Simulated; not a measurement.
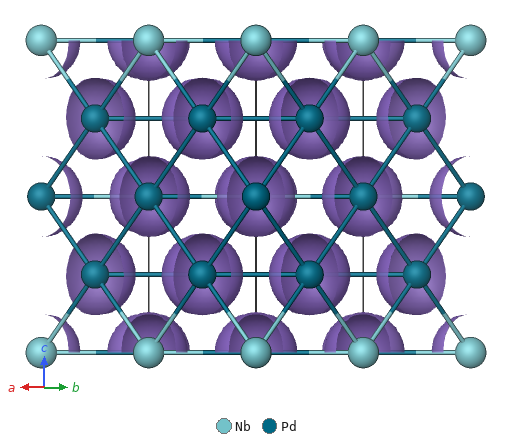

*NbPd3. Isosurface of the valence charge density (pseudo) at 0.6 e/Å³ (purple), seen along [110]. Sticks mark near contacts.*

Space group I4/mmm; computed pressure about 6 GPa in this cell; computed without spin polarisation.

All numbers below come from DFT r2SCAN, scalar-relativistic, plane waves, PAW.

In a PAW calculation such maps are meaningful between the atoms, not at the nuclei.

```
CELL_PARAMETERS angstrom
3.87000 0.00000 0.00000
0.00000 3.87000 0.00000
0.00000 0.00000 7.96000
ATOMIC_POSITIONS crystal
Nb 0.00000 0.00000 0.00000
Nb 0.50000 0.50000 0.50000
Pd 0.00000 0.50000 0.25000
Pd 0.50000 0.00000 0.75000
Pd 0.50000 0.00000 0.25000
Pd 0.00000 0.50000 0.75000
Pd 0.00000 0.00000 0.50000
Pd 0.50000 0.50000 0.00000
```

How is the density connected at this value?

Answer. At this value the density breaks into separate islands; it holds about 80 % of the electrons treated as valence (semicore included). It bridges none of the near contacts. It is pinched off along the sampled Nb–Pd (2.74 Å) and Pd–Pd (2.74 Å) contacts. On the grid the lowest density along these lines, outside the cores, is 0.3 e/Å³ (Nb–Pd, 2.74 Å) and 0.32 e/Å³ (Pd–Pd, 2.74 Å).

Does the calculation give a band gap?

Answer. It is metallic or semimetallic at this level of theory: no gap opens.

Time and hardware: the r2SCAN single point behind this (4 atoms in its input) took 2.7 min of wall time on one thread of Arm Neoverse V1, with a peak memory of 1.1 GiB. Command: `dft run input.yaml --threads 1 --pin off --max-ram 2560MiB --backend cpu --events-out ev --progress --plain --runs-dir out`. The host was shared, so the time is rough. The program was a development build.
